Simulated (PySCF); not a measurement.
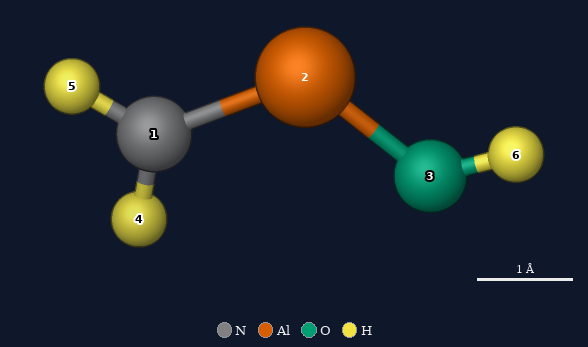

Figure 1. The structure (ball-and-stick view, seen at an oblique angle; atoms are numbered from 1 in the order of the input). Sticks mark near contacts. Bond lengths as drawn: Al–N 1.77 Å, Al–O 1.71 Å, H–N 1.01 Å and H–O 0.96 Å.

Run report: AlNH3O, energy and gradient calculation (part 1 of 2)

The run: energy and gradient calculation of AlNH3O, multiplicity 2, SMILES [NH2][Al][OH]. Method and program: r2SCAN50/cc-pVTZ, UKS (PySCF 2.14.0).

The geometry comes from this level: PBE0-D4/def2-TZVP. Figures and captions count atoms from 1; the log counts them from 0 in places.

**Input (input.py)**
```python
from pyscf import gto, dft

system = gto.Mole()
system.atom = '''
N     -1.745918     0.453912    -1.437704
Al     1.124765     1.136292     0.133604
O      2.256522    -1.168796     2.080966
H     -2.710434    -1.178433    -1.241928
H     -2.635601     1.628188    -2.639569
H      3.790224    -0.992295     3.017515
'''
system.max_memory = 1860
system.charge = 0
system.verbose = 4
system.unit = 'bohr'
system.spin = 1
system.basis = 'cc-pvtz'
system.build()

mf = dft.UKS(system, xc='r2scan50')
mf = mf.density_fit(auxbasis='aug-cc-pvtz-jkfit')
mf.max_cycle = 100
mf.kernel()
if not mf.converged:
    mf = mf.newton().run(mf.mo_coeff, mf.mo_occ)

e_tot = mf.e_tot
print('E = %.10f Eh' % e_tot)
grad = mf.nuc_grad_method().kernel()
mf.analyze()
```

Run on 1 thread of Arm Neoverse V1, 24 GiB of memory available, shared host.

Launch command:
```bash
OMP_NUM_THREADS=1 python input.py
```

**Output**
```
PySCF version 2.14.0

[INPUT] num. atoms = 6
[INPUT] num. electrons = 31
[INPUT] charge = 0
[INPUT] spin (= nelec alpha-beta = 2S) = 1
[INPUT] symmetry False subgroup None
[INPUT] Mole.unit = bohr
[INPUT] Symbol           X                Y                Z      unit          X                Y                Z       unit  Magmom
[INPUT]  1 N     -0.923900017735   0.240199886163  -0.760800192849 AA   -1.745918000000   0.453912000000  -1.437704000000 Bohr   0.0
[INPUT]  2 Al     0.595200005640   0.601299831351   0.070700192088 AA    1.124765000000   1.136292000000   0.133604000000 Bohr   0.0
[INPUT]  3 O      1.194100018340  -0.618500207414   1.101199783899 AA    2.256522000000  -1.168796000000   2.080966000000 Bohr   0.0
[INPUT]  4 H     -1.434299904503  -0.623599888196  -0.657199995203 AA   -2.710434000000  -1.178433000000  -1.241928000000 Bohr   0.0
[INPUT]  5 H     -1.394699986278   0.861599984693  -1.396799761451 AA   -2.635601000000   1.628188000000  -2.639569000000 Bohr   0.0
[INPUT]  6 H      2.005700165082  -0.525099900510   1.596800171609 AA    3.790224000000  -0.992295000000   3.017515000000 Bohr   0.0

nuclear repulsion = 93.731214850248
number of shells = 45
number of NR pGTOs = 191
number of NR cGTOs = 136
basis = cc-pvtz
ecp = {}

******** <class 'pyscf.df.df_jk.DFUKS'> ********
method = DFUKS
initial guess = minao
damping factor = 0
level_shift factor = 0
DIIS = <class 'pyscf.scf.diis.CDIIS'>
diis_start_cycle = 1
diis_space = 8
diis_damp = 0
SCF conv_tol = 1e-09
SCF conv_tol_grad = None
SCF max_cycles = 100
direct_scf = False
number electrons alpha = 16  beta = 15
XC library pyscf.dft.libxc version 7.0.0
    S. Lehtola, C. Steigemann, M. J.T. Oliveira, and M. A.L. Marques.,  SoftwareX 7, 1–5 (2018)
XC functionals = r2scan50
radial grids:
    Treutler-Ahlrichs [JCP 102, 346 (1995); DOI:10.1063/1.469408] (M4) radial grids

becke partition: Becke, JCP 88, 2547 (1988); DOI:10.1063/1.454033
pruning grids: <function nwchem_prune>
grids dens level: 3
symmetrized grids: False
atomic radii adjust function: <function treutler_atomic_radii_adjust>
small_rho_cutoff = 0
Set gradient conv threshold to 3.16228e-05
tot grids = 76592
******** <class 'pyscf.df.df.DF'> ********
auxbasis = aug-cc-pvtz-jkfit
init E= -374.202006689593
  alpha nocc = 16  HOMO = -0.178196032479754  LUMO = -0.0112246014744848
  beta  nocc = 15  HOMO = -0.342483845089083  LUMO = -0.178196032479752

WARN: HOMO -0.178196032479754 >= LUMO -0.178196032479752

cycle= 1 E= -374.059870051004  delta_E= 0.142  |g|= 0.548  |ddm|= 1.19
  alpha nocc = 16  HOMO = -0.202069645686812  LUMO = 0.0553036466401622
  beta  nocc = 15  HOMO = -0.223094433324325  LUMO = -0.0579756593039349
  HOMO = -0.202069645687  LUMO = -0.0579756593039  gap/eV = 3.92100
cycle= 2 E= -374.004705703186  delta_E= 0.0552  |g|= 0.692  |ddm|= 0.622
  alpha nocc = 16  HOMO = -0.244288614464505  LUMO = 0.0461226720224026
  beta  nocc = 15  HOMO = -0.317364830248909  LUMO = -0.0598679720878543
  HOMO = -0.244288614465  LUMO = -0.0598679720879  gap/eV = 5.01834
cycle= 3 E= -374.185457641647  delta_E= -0.181  |g|= 0.0463  |ddm|= 0.323
  alpha nocc = 16  HOMO = -0.250083249189982  LUMO = 0.0456872407795501
  beta  nocc = 15  HOMO = -0.332330788234788  LUMO = -0.0576007536606067
  HOMO = -0.25008324919  LUMO = -0.0576007536606  gap/eV = 5.23772
cycle= 4 E= -374.186541768792  delta_E= -0.00108  |g|= 0.0291  |ddm|= 0.0609
  alpha nocc = 16  HOMO = -0.250350086119191  LUMO = 0.0471788574595777
  beta  nocc = 15  HOMO = -0.323766135899554  LUMO = -0.0553193876154978
  HOMO = -0.250350086119  LUMO = -0.0553193876155  gap/eV = 5.30706
cycle= 5 E= -374.186981193923  delta_E= -0.000439  |g|= 0.00571  |ddm|= 0.0256
  alpha nocc = 16  HOMO = -0.25011614386869  LUMO = 0.0476088890533077
  beta  nocc = 15  HOMO = -0.32438140653505  LUMO = -0.0543360070635313
  HOMO = -0.250116143869  LUMO = -0.0543360070635  gap/eV = 5.32745
cycle= 6 E= -374.187023641224  delta_E= -4.24e-05  |g|= 0.00179  |ddm|= 0.0125
  alpha nocc = 16  HOMO = -0.250302751810217  LUMO = 0.0474137095930072
  beta  nocc = 15  HOMO = -0.324269144657556  LUMO = -0.0544397273583037
  HOMO = -0.25030275181  LUMO = -0.0544397273583  gap/eV = 5.32970
cycle= 7 E= -374.187029441144  delta_E= -5.8e-06  |g|= 0.000577  |ddm|= 0.00539
  alpha nocc = 16  HOMO = -0.25024245818485  LUMO = 0.0474354990283672
  beta  nocc = 15  HOMO = -0.324276816031384  LUMO = -0.0543986972280752
  HOMO = -0.250242458185  LUMO = -0.0543986972281  gap/eV = 5.32918
cycle= 8 E= -374.187029944482  delta_E= -5.03e-07  |g|= 0.000183  |ddm|= 0.00117
  alpha nocc = 16  HOMO = -0.2502543896546  LUMO = 0.0474225645633233
  beta  nocc = 15  HOMO = -0.32429791742905  LUMO = -0.0544216090156393
  HOMO = -0.250254389655  LUMO = -0.0544216090156  gap/eV = 5.32888
cycle= 9 E= -374.187029987963  delta_E= -4.35e-08  |g|= 5.92e-05  |ddm|= 0.000289
  alpha nocc = 16  HOMO = -0.250251548074395  LUMO = 0.0474223646260707
  beta  nocc = 15  HOMO = -0.324311886108017  LUMO = -0.0544266362101009
  HOMO = -0.250251548074  LUMO = -0.0544266362101  gap/eV = 5.32867
cycle= 10 E= -374.18702999519  delta_E= -7.23e-09  |g|= 2.17e-05  |ddm|= 0.000124
  alpha nocc = 16  HOMO = -0.250251619983437  LUMO = 0.0474220229191715
  beta  nocc = 15  HOMO = -0.324320987829839  LUMO = -0.0544281112784457
  HOMO = -0.250251619983  LUMO = -0.0544281112784  gap/eV = 5.32863
cycle= 11 E= -374.187029996395  delta_E= -1.21e-09  |g|= 9.81e-06  |ddm|= 4.3e-05
  alpha nocc = 16  HOMO = -0.250252007650328  LUMO = 0.0474216353395587
  beta  nocc = 15  HOMO = -0.324327392408939  LUMO = -0.0544284321704822
  HOMO = -0.25025200765  LUMO = -0.0544284321705  gap/eV = 5.32863
cycle= 12 E= -374.187029996655  delta_E= -2.6e-10  |g|= 3.27e-06  |ddm|= 2.35e-05
  alpha nocc = 16  HOMO = -0.250251861633506  LUMO = 0.0474216651201438
  beta  nocc = 15  HOMO = -0.32432773784913  LUMO = -0.0544281260472026
  HOMO = -0.250251861634  LUMO = -0.0544281260472  gap/eV = 5.32864
```

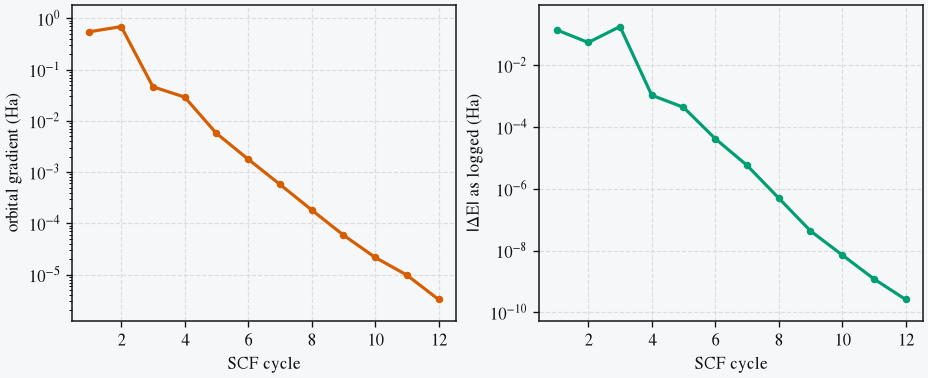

Figure 2. Convergence of the self-consistent field: orbital gradient and size of the energy change against the SCF cycle. The residual falls almost steadily, with no more than small rises.

```
Extra cycle  E= -374.187029996668  delta_E= -1.38e-11  |g|= 2.33e-06  |ddm|= 4.15e-06
converged SCF energy = -374.187029996668  <S^2> = 0.75240548  2S+1 = 2.002404
E = -374.1870299967 Eh

******** <class 'pyscf.df.grad.uks.Gradients'> for <class 'pyscf.df.df_jk.DFUKS'> ********
unit = Eh/Bohr
grid_response = False
--------------- DFUKS gradients ---------------
         x                y                z
0 N     0.0041895026     0.0009885563     0.0022798919
1 Al     0.0023714397     0.0047377221    -0.0008434500
2 O    -0.0098400953    -0.0054745463    -0.0037715469
3 H    -0.0043209135    -0.0082185777     0.0013423568
4 H    -0.0038134455     0.0062943509    -0.0057991806
5 H     0.0114768648     0.0016855255     0.0068206965
----------------------------------------------
**** SCF Summaries ****
Total Energy =                        -374.187029996668457
Nuclear Repulsion Energy =              93.731214850247966
One-electron Energy =                 -704.292475275729885
Two-electron Energy =                  236.374230428813462
Two-electron Coulomb Energy =          271.644742754098161
DFT Exchange-Correlation Energy =      -35.270512325284713
HOMO-LUMO gap [eV] =                     5.328635260917322
**** MO energy ****
                             alpha | beta                alpha | beta
MO #1   energy= -57.1156790353032  | -57.1118865624972  occ= 1 | 1
MO #2   energy= -19.7359051468648  | -19.7325120432827  occ= 1 | 1
MO #3   energy= -14.8271776509911  | -14.8246378486732  occ= 1 | 1
MO #4   energy= -4.47728486129079  | -4.47155807444702  occ= 1 | 1
MO #5   energy= -2.91197043648343  | -2.90802543075765  occ= 1 | 1
MO #6   energy= -2.9112320857687   | -2.90421362449477  occ= 1 | 1
MO #7   energy= -2.90683288156862  | -2.90233037818635  occ= 1 | 1
MO #8   energy= -1.12426511132269  | -1.11563052959664  occ= 1 | 1
MO #9   energy= -0.954340685538122 | -0.949513413905398 occ= 1 | 1
MO #10  energy= -0.584334012721655 | -0.57976123236041  occ= 1 | 1
MO #11  energy= -0.549858771452779 | -0.545962727212167 occ= 1 | 1
MO #12  energy= -0.488753877167216 | -0.473786528433859 occ= 1 | 1
MO #13  energy= -0.43728610062751  | -0.416674997498925 occ= 1 | 1
MO #14  energy= -0.402865066635728 | -0.400765904376492 occ= 1 | 1
MO #15  energy= -0.325096775127228 | -0.32432773784913  occ= 1 | 1
MO #16  energy= -0.250251861633506 | -0.0544281260472026 occ= 1 | 0
MO #17  energy= 0.0144093837011177 | 0.0474216651201438 occ= 0 | 0
MO #18  energy= 0.0585502163968368 | 0.0756803845000178 occ= 0 | 0
MO #19  energy= 0.0759820080702696 | 0.0826564111496755 occ= 0 | 0
MO #20  energy= 0.133624111583847  | 0.142592536715279  occ= 0 | 0
MO #21  energy= 0.157654233175614  | 0.162870378271322  occ= 0 | 0
MO #22  energy= 0.168382458893759  | 0.1768524338624    occ= 0 | 0
MO #23  energy= 0.191917093285552  | 0.218378025770162  occ= 0 | 0
MO #24  energy= 0.227126940424457  | 0.245092022628151  occ= 0 | 0
MO #25  energy= 0.242966711008002  | 0.251440712983667  occ= 0 | 0
MO #26  energy= 0.258537750022136  | 0.261541754473437  occ= 0 | 0
MO #27  energy= 0.275611096703837  | 0.279209190917108  occ= 0 | 0
MO #28  energy= 0.277434674730626  | 0.283860502413285  occ= 0 | 0
MO #29  energy= 0.284580238192845  | 0.290660406992993  occ= 0 | 0
MO #30  energy= 0.407356745954125  | 0.413048142543502  occ= 0 | 0
MO #31  energy= 0.441438690961082  | 0.448535617195681  occ= 0 | 0
MO #32  energy= 0.49189039615894   | 0.492872219506191  occ= 0 | 0
MO #33  energy= 0.558799297562571  | 0.564062244102922  occ= 0 | 0
MO #34  energy= 0.568864809731801  | 0.573883245136166  occ= 0 | 0
MO #35  energy= 0.606260334665249  | 0.609751227163967  occ= 0 | 0
MO #36  energy= 0.608305527695807  | 0.612129811812128  occ= 0 | 0
MO #37  energy= 0.655626677841687  | 0.659704635305889  occ= 0 | 0
MO #38  energy= 0.671805597394863  | 0.671980214678044  occ= 0 | 0
MO #39  energy= 0.705686500799116  | 0.710620544477949  occ= 0 | 0
MO #40  energy= 0.731059659153651  | 0.736923854780889  occ= 0 | 0
MO #41  energy= 0.748231937453493  | 0.751465722521106  occ= 0 | 0
MO #42  energy= 0.777037173561166  | 0.788470439716169  occ= 0 | 0
MO #43  energy= 0.785750437974184  | 0.790159078504536  occ= 0 | 0
MO #44  energy= 0.805405827522703  | 0.811161197076342  occ= 0 | 0
MO #45  energy= 0.814603605360828  | 0.816403132722825  occ= 0 | 0
MO #46  energy= 0.846718130308488  | 0.850516886589827  occ= 0 | 0
MO #47  energy= 0.847448533243981  | 0.853187841906053  occ= 0 | 0
MO #48  energy= 0.862678958376684  | 0.872771748572051  occ= 0 | 0
MO #49  energy= 0.892173802110715  | 0.90350536823034   occ= 0 | 0
MO #50  energy= 0.950771807661313  | 0.956846332797921  occ= 0 | 0
MO #51  energy= 0.951738961204412  | 0.95725924368403   occ= 0 | 0
MO #52  energy= 1.01104285580804   | 1.01405960426206   occ= 0 | 0
MO #53  energy= 1.03008636656437   | 1.03130455712761   occ= 0 | 0
MO #54  energy= 1.08959073102141   | 1.0932604083531    occ= 0 | 0
MO #55  energy= 1.15958717686047   | 1.1632981522297    occ= 0 | 0
MO #56  energy= 1.1821687716453    | 1.18493903826712   occ= 0 | 0
MO #57  energy= 1.2131092658007    | 1.21979855036577   occ= 0 | 0
MO #58  energy= 1.26458336447623   | 1.26796419550887   occ= 0 | 0
MO #59  energy= 1.28852055992403   | 1.29172550126811   occ= 0 | 0
MO #60  energy= 1.41485489547266   | 1.41916709203735   occ= 0 | 0
MO #61  energy= 1.46949952564767   | 1.47374579946331   occ= 0 | 0
MO #62  energy= 1.4976117494484    | 1.49995709115584   occ= 0 | 0
MO #63  energy= 1.56860764732693   | 1.57298378694715   occ= 0 | 0
MO #64  energy= 1.57312123001882   | 1.57684672341942   occ= 0 | 0
MO #65  energy= 1.65983560913645   | 1.66269047518177   occ= 0 | 0
MO #66  energy= 1.79636132453172   | 1.80165325517324   occ= 0 | 0
MO #67  energy= 1.80917521457803   | 1.81315959967376   occ= 0 | 0
MO #68  energy= 1.85321695166671   | 1.85569595737538   occ= 0 | 0
MO #69  energy= 1.91331456000728   | 1.91731017643516   occ= 0 | 0
MO #70  energy= 2.01758360363762   | 2.02354317617619   occ= 0 | 0
MO #71  energy= 2.05182160706749   | 2.05476146023148   occ= 0 | 0
MO #72  energy= 2.07538952339188   | 2.08242971125885   occ= 0 | 0
MO #73  energy= 2.20455678445777   | 2.20901166946876   occ= 0 | 0
MO #74  energy= 2.20731472389023   | 2.21220923981247   occ= 0 | 0
MO #75  energy= 2.46976068531679   | 2.47373782016028   occ= 0 | 0
MO #76  energy= 2.50622770799757   | 2.50884653322164   occ= 0 | 0
MO #77  energy= 2.60546744011061   | 2.60883450087174   occ= 0 | 0
MO #78  energy= 2.8325547771082    | 2.83450524643104   occ= 0 | 0
MO #79  energy= 2.99747845222616   | 3.00005592546517   occ= 0 | 0
MO #80  energy= 3.09207999149052   | 3.09205904829008   occ= 0 | 0
MO #81  energy= 3.11736435641505   | 3.11893891620539   occ= 0 | 0
MO #82  energy= 3.26564284256555   | 3.26778059735381   occ= 0 | 0
MO #83  energy= 3.31683600657952   | 3.31836343989919   occ= 0 | 0
MO #84  energy= 3.40021368210021   | 3.40221122417269   occ= 0 | 0
MO #85  energy= 3.40996111025976   | 3.41220294745401   occ= 0 | 0
MO #86  energy= 3.41954255983894   | 3.42133065580528   occ= 0 | 0
MO #87  energy= 3.44167704349396   | 3.44367059924858   occ= 0 | 0
MO #88  energy= 3.57138624023983   | 3.5745996545843    occ= 0 | 0
MO #89  energy= 3.66937399766345   | 3.67047182699744   occ= 0 | 0
MO #90  energy= 3.69157136371006   | 3.69314749822496   occ= 0 | 0
MO #91  energy= 3.73351863586632   | 3.7373547656466    occ= 0 | 0
MO #92  energy= 3.86725951740492   | 3.86942165689703   occ= 0 | 0
MO #93  energy= 3.88192829557702   | 3.8865752460794    occ= 0 | 0
MO #94  energy= 3.94815299217077   | 3.95020929073255   occ= 0 | 0
MO #95  energy= 3.96063376454932   | 3.9618773122946    occ= 0 | 0
MO #96  energy= 3.98338736614932   | 3.98785025287483   occ= 0 | 0
MO #97  energy= 4.06316073109757   | 4.06592956427317   occ= 0 | 0
MO #98  energy= 4.07136296522398   | 4.07347682233744   occ= 0 | 0
MO #99  energy= 4.11627897304923   | 4.1185934727678    occ= 0 | 0
MO #100 energy= 4.16602418249376   | 4.16976757046255   occ= 0 | 0
MO #101 energy= 4.19177050210069   | 4.19709239073314   occ= 0 | 0
MO #102 energy= 4.24955119772602   | 4.25278670381713   occ= 0 | 0
MO #103 energy= 4.33828811373441   | 4.34286245271693   occ= 0 | 0
MO #104 energy= 4.36468261765998   | 4.3662662307482    occ= 0 | 0
MO #105 energy= 4.38450576235655   | 4.38795912271796   occ= 0 | 0
MO #106 energy= 4.51950777462414   | 4.5245866497907    occ= 0 | 0
```

The PySCF run behind this (6 atoms in its input) took 63 s on one thread of Arm Neoverse V1. The machine was shared, so the time is rough.
